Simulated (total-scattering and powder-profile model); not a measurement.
# SiP₂: G(r) from the crystal structure

SiP₂, cubic, space group Pa3̄ (No. 205), with a = 5.681 Å. Total scattering of X-rays by this structure would give the G(r) below, computed and cut at Q = 25 Å⁻¹.

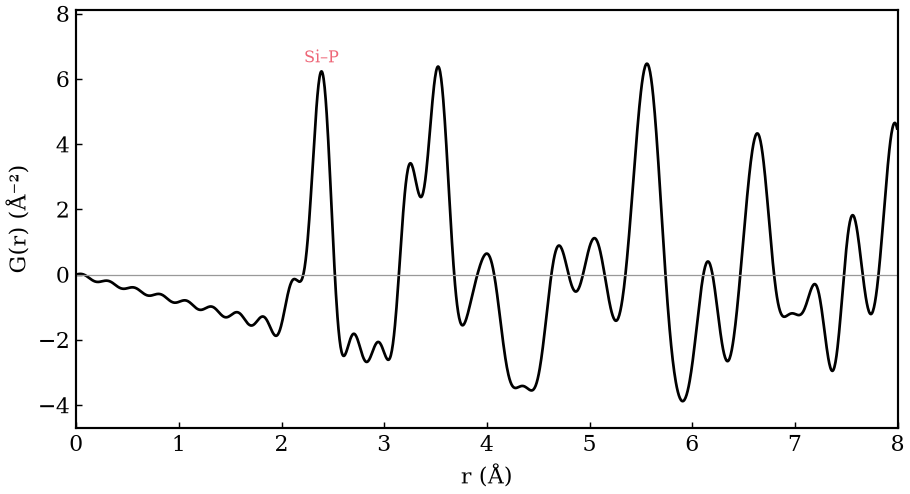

The first peak, at 2.13 Å, comes from P–P pairs: in the structure P has one P neighbour at 2.16 Å. Si–P pairs at 2.39 Å lie under the same peak or beside it. Next come P–P pairs at 3.26 Å. Below the first distance there are no pairs, so G(r) falls along −4πρ₀r, here with ρ₀ = 0.065 atoms/Å³; the ripples on that line and between the peaks come from the cut at Q = 25 Å⁻¹.
